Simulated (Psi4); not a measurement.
**SO (sulfur oxide), step by step**

Wanted: a structure relaxation (U-r2SCAN-3c/def2-mTZVPP), then vibrational wavenumbers, then the energy (UCCSD(T)/cc-pVDZ) of SO (sulfur oxide). 

The results are computed with Psi4 1.11.

**What was measured.**

From Huber and Herzberg, Constants of Diatomic Molecules, for the gas: bond length 1.48109 Å.

The results are compared with them further down.

### 1 The structure to begin with

SO has 2 atoms, charge 0, and is taken as a triplet. SMILES: `O=S`. Geometry: the measured bond length. The run starts from this shape.

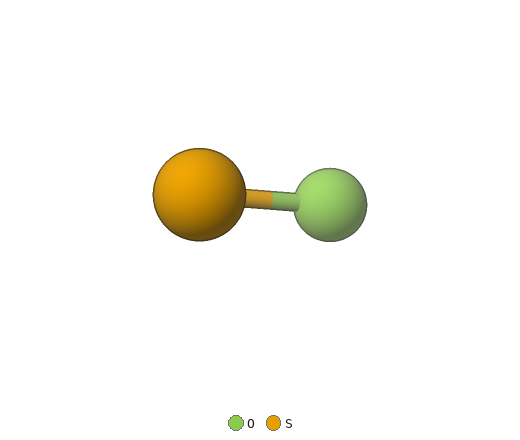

Viewed from a chosen angle; oxygen green, sulfur amber.

### 2 A structure relaxation at U-r2SCAN-3c/def2-mTZVPP (density fitting) (run 1)

File job.dat:

```
memory 1600 MB

molecule mol {
  0 3
  O
  S 1 r2

  r2 = 1.481087
  units angstrom
}

set globals {
  reference    uks
  geom_maxiter 60
}

optimize('r2scan-3c')
print_variables()
```

On the command line:

```sh
$ psi4 -i job.dat -o job.out -n 1
```

job.out:

```text
[...]
  Running in c2v symmetry.
[...]
  Nuclear repulsion =   45.733088580049674
[...]
  Multiplicity = 3
[...]
  Nalpha       = 13
  Nbeta        = 11
[...]
    Number of basis functions: 51
[...]
   @DF-UKS iter   1:  -473.16821684263658   -5.50339e-02   2.22268e-02 DIIS/ADIIS
[...]
   @DF-UKS iter   8:  -473.33444428316551    1.70530e-13   3.88918e-09 DIIS
[...]
   @S^2 Observed:                2.010152827E+00
[...]
  @DF-UKS Final Energy:  -473.33444428316551
   => Energetics <=
    Nuclear Repulsion Energy =             44.7795191797489878
    One-Electron Energy =                -741.7351268101646156
    Two-Electron Energy =                 257.7690946034053354
    DFT Exchange-Correlation Energy =     -34.1506647907233614
    Empirical Dispersion Energy =           0.0027335345681583
    VV10 Nonlocal Energy =                  0.0000000000000000
    Total Energy =                       -473.3344442831655101
[...]
 Multipole Moments:
 ------------------------------------------------------------------------------------
     Multipole            Electronic (a.u.)      Nuclear  (a.u.)        Total (a.u.)
 ------------------------------------------------------------------------------------
 L = 1.  Multiply by 2.5417464519 to convert [e a0] to [Debye]
 Dipole X            :          0.0000000            0.0000000            0.0000000
 Dipole Y            :          0.0000000            0.0000000            0.0000000
 Dipole Z            :          0.5598041            0.0084659            0.5682700
 Magnitude           :                                                    0.5682700
[...]
  -Total Gradient:
     Atom            X                  Y                   Z
    ------   -----------------  -----------------  -----------------
       1        0.000000000000     0.000000000000     0.000619209729
       2       -0.000000000000    -0.000000000000     0.000454820018
[...]
    Final optimized geometry and variables:
    Molecular point group: c2v
    Full point group: C_inf_v
    Geometry (in Angstrom), charge = 0, multiplicity = 3:
    O
    S             1          r2
    r2        =    1.5126264017
  Variable Map:
  ----------------------------------------------------------------------------
  "CURRENT ENERGY"                        =>    -473.334444283166
  "CURRENT REFERENCE ENERGY"              =>    -473.334444283166
  "DD SOLVATION ENERGY"                   =>       0.000000000000
  "DFT FUNCTIONAL TOTAL ENERGY"           =>    -473.337177817734
[...]
```

The script printed:

```text
Optimizer: Optimization complete!
```

Run time: 17 s. Hardware: 1 thread of Intel Xeon at 2.60GHz (Ice Lake), shared host; peak memory 0.38 GiB.

Step by step:

```tsv
step	energy from the first frame kept (eV)	largest force (eV/Å)
0	0.0000	1.7698
1	-0.0251	0.5527
2	-0.0281	0.0740
3	-0.0282	0.0318
```

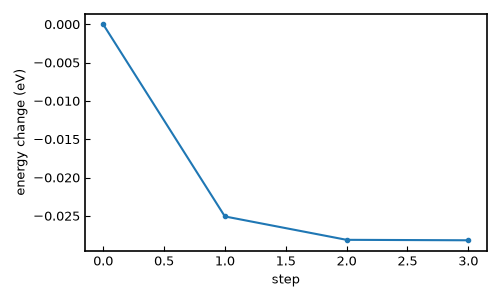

Energy along the run.

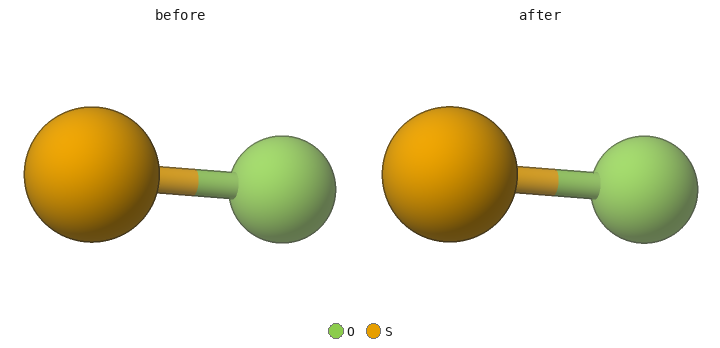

Before and after, at one scale.

After the run. Bond lengths: O1–S2 1.513 Å.

### 3 The harmonic vibrations at U-r2SCAN-3c/def2-mTZVPP (density fitting) (run 2)

File job.inp:

```
memory 1600 MB

molecule molecule1 {
  0 3
  O      0.00000000     0.00000000    -0.03972582
  S      0.00000000     0.00000000     2.81872305
  units bohr
}

set {
  reference uks
  t 298.15
  rotational_symmetry_number 1
}

freq("r2scan-3c")
```

On the command line:

```sh
$ psi4 -i job.inp -o job.out -n 1
```

job.out:

```text
[...]
  Running in c2v symmetry.
[...]
  Nuclear repulsion =   44.779531074837799
[...]
  Multiplicity = 3
[...]
  Nalpha       = 13
  Nbeta        = 11
[...]
    Number of basis functions: 51
[...]
   @DF-UKS iter   1:  -473.16660439837062   -1.01616e-01   2.22118e-02 DIIS/ADIIS
[...]
  Running in cs symmetry.
[...]
   @DF-UKS iter  12:  -473.33444428275772   -8.52651e-13   7.06838e-09 DIIS
[...]
   @S^2 Observed:                2.010152825E+00
[...]
  @DF-UKS Final Energy:  -473.33444428275772
   => Energetics <=
    Nuclear Repulsion Energy =             44.7795246491690193
    One-Electron Energy =                -741.7351377454317571
    Two-Electron Energy =                 257.7691003114172190
    DFT Exchange-Correlation Energy =     -34.1506650320798641
    Empirical Dispersion Energy =           0.0027335341676235
    VV10 Nonlocal Energy =                  0.0000000000000000
    Total Energy =                       -473.3344442827577154
[...]
 Multipole Moments:
 ------------------------------------------------------------------------------------
     Multipole            Electronic (a.u.)      Nuclear  (a.u.)        Total (a.u.)
 ------------------------------------------------------------------------------------
 L = 1.  Multiply by 2.5417464519 to convert [e a0] to [Debye]
 Dipole X            :          0.0000000            0.0000000            0.0000000
 Dipole Y            :          0.0002999            0.0000045            0.0003044
 Dipole Z            :          0.5598039            0.0084659            0.5682698
 Magnitude           :                                                    0.5682699
[...]
  -Total Gradient:
     Atom            X                  Y                   Z
    ------   -----------------  -----------------  -----------------
       1        0.000000000000     0.000000331816     0.000619387491
       2        0.000000000000     0.000000243560     0.000454642826
[...]
  ==> Harmonic Vibrational Analysis <==
[...]
  Freq [cm^-1]                1129.5540
[...]
  IR activ [km/mol]            12.7244
[...]
  Total E_0, Enthalpy at 0 [K]                                                         -473.33187097 [Eh]
[...]
  Total H, Enthalpy at  298.15 [K]                                                     -473.32854414 [Eh]
[...]
  Total G, Gibbs energy at  298.15 [K]                                                 -473.35376766 [Eh]
[...]
```

Wall time 23 s (1 thread of Intel Xeon at 2.60GHz (Ice Lake), shared host); peak memory 0.37 GiB.

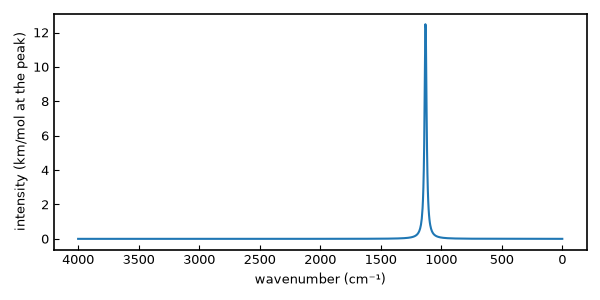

Harmonic infrared spectrum, unscaled, lines broadened by 10 cm⁻¹.

### 4 A single-point energy at UCCSD(T)/cc-pVDZ (run 3)

File os.inp:

```
memory 1600 mb

molecule geom {
  0 3
  O
  S 1 r2

  r2 = 1.512626
}

set globals {
  basis cc-pVDZ
  reference uhf
  scf_type pk
  freeze_core true
}

energy("ccsd(t)")
```

On the command line:

```sh
$ psi4 -n 1 os.inp os.out
```

os.out:

```text
[...]
  Running in c2v symmetry.
[...]
  Nuclear repulsion =   44.779531070971927
[...]
  Multiplicity = 3
[...]
  Nalpha       = 13
  Nbeta        = 11
[...]
    Number of basis functions: 32
[...]
   @UHF iter   1:  -472.28003024429182   -5.66347e-01   1.85198e-02 DIIS/ADIIS
[...]
   @UHF iter  15:  -472.34674569431917   -1.70530e-13   4.16572e-09 DIIS
[...]
   @S^2 Observed:                2.039497445E+00
[...]
    Orbital Energies [Eh]
    ---------------------
    Alpha Occupied:
       1A1   -92.058643     2A1   -20.662915     3A1    -9.057071
       1B2    -6.744007     1B1    -6.744007     4A1    -6.733203
       5A1    -1.456754     6A1    -0.950623     2B2    -0.677129
       2B1    -0.677129     7A1    -0.632180     3B1    -0.423819
       3B2    -0.423819
    Alpha Virtual:
       8A1     0.176457     9A1     0.613112     4B1     0.622631
       4B2     0.622631    10A1     0.691685     1A2     0.724954
      11A1     0.724954     5B1     0.803141     5B2     0.803141
      12A1     1.003584     6B1     1.215991     6B2     1.215991
[...]
  @UHF Final Energy:  -472.34674569431917
   => Energetics <=
    Nuclear Repulsion Energy =             44.7795310709719274
    One-Electron Energy =                -741.4782526435476484
    Two-Electron Energy =                 224.3519758782566385
    Total Energy =                       -472.3467456943191110
  UHF NO Occupations:
  HONO-2 :    2 B1 1.9930493
  HONO-1 :    3 B1 1.0000000
[...]
 Multipole Moments:
 ------------------------------------------------------------------------------------
     Multipole            Electronic (a.u.)      Nuclear  (a.u.)        Total (a.u.)
 ------------------------------------------------------------------------------------
 L = 1.  Multiply by 2.5417464519 to convert [e a0] to [Debye]
 Dipole X            :          0.0000000            0.0000000            0.0000000
 Dipole Y            :          0.0000000            0.0000000            0.0000000
 Dipole Z            :          0.7457586            0.0084659            0.7542245
 Magnitude           :                                                    0.7542245
[...]
      * MP2 total energy                      = -472.642062520561126
[...]
      * CCSD total energy                     = -472.653379964809005
[...]
      * CCSD(T) total energy                     = -472.663446787923192
[...]
```

It took 3.6 s on 1 thread of Intel Xeon at 2.60GHz (Ice Lake), shared host; peak memory 0.28 GiB.

### 5 What came out

```
                                                                                 quantity             value
                                  run 1, U-r2SCAN-3c/def2-mTZVPP: total energy at the end     -473.33444 Eh
                                            run 1, U-r2SCAN-3c/def2-mTZVPP: dipole moment            1.44 D
                       run 1, U-r2SCAN-3c/def2-mTZVPP: HOMO energy (highest over α and β)          -6.59 eV
                        run 1, U-r2SCAN-3c/def2-mTZVPP: LUMO energy (lowest over α and β)          -4.18 eV
                                              run 1, U-r2SCAN-3c/def2-mTZVPP: bond length           1.513 Å
                                                     run 1, U-r2SCAN-3c/def2-mTZVPP: ⟨S²⟩             2.010
                                      run 2, U-r2SCAN-3c/def2-mTZVPP: harmonic wavenumber         1130 cm⁻¹
                                        run 2, U-r2SCAN-3c/def2-mTZVPP: zero-point energy        6.8 kJ/mol
run 2, U-r2SCAN-3c/def2-mTZVPP: ideal-gas entropy at 298.15 K (symmetry number 1 as used)  53.1 cal/(mol K)
                                                    run 3, UCCSD(T)/cc-pVDZ: total energy     -472.66345 Eh
      run 3, UCCSD(T)/cc-pVDZ: HOMO energy (Hartree–Fock orbitals) (highest over α and β)         -11.53 eV
       run 3, UCCSD(T)/cc-pVDZ: LUMO energy (Hartree–Fock orbitals) (lowest over α and β)           1.37 eV
                     run 3, UCCSD(T)/cc-pVDZ: correlation energy (6 core orbitals frozen)        -316.7 mEh
                                                  run 3, UCCSD(T)/cc-pVDZ: (T) correction        -10.07 mEh
                               run 3, UCCSD(T)/cc-pVDZ: ⟨S²⟩ of the reference determinant             2.039
                                                   run 3, UCCSD(T)/cc-pVDZ: T1 diagnostic             0.024
```

**Reading.** The optimisation (run 1, U-r2SCAN-3c/def2-mTZVPP) took 4 steps and changed the energy by -0.028 eV. At U-r2SCAN-3c/def2-mTZVPP: Experiment gives 1.481 Å for the bond length (Huber and Herzberg, Constants of Diatomic Molecules), so the computed value is 0.032 Å (2.1 %) too high. The one mode (run 2, U-r2SCAN-3c/def2-mTZVPP) is real, so the shape is a minimum at this level. The triples (run 3, UCCSD(T)/cc-pVDZ) make up 3.2 % of the correlation energy.
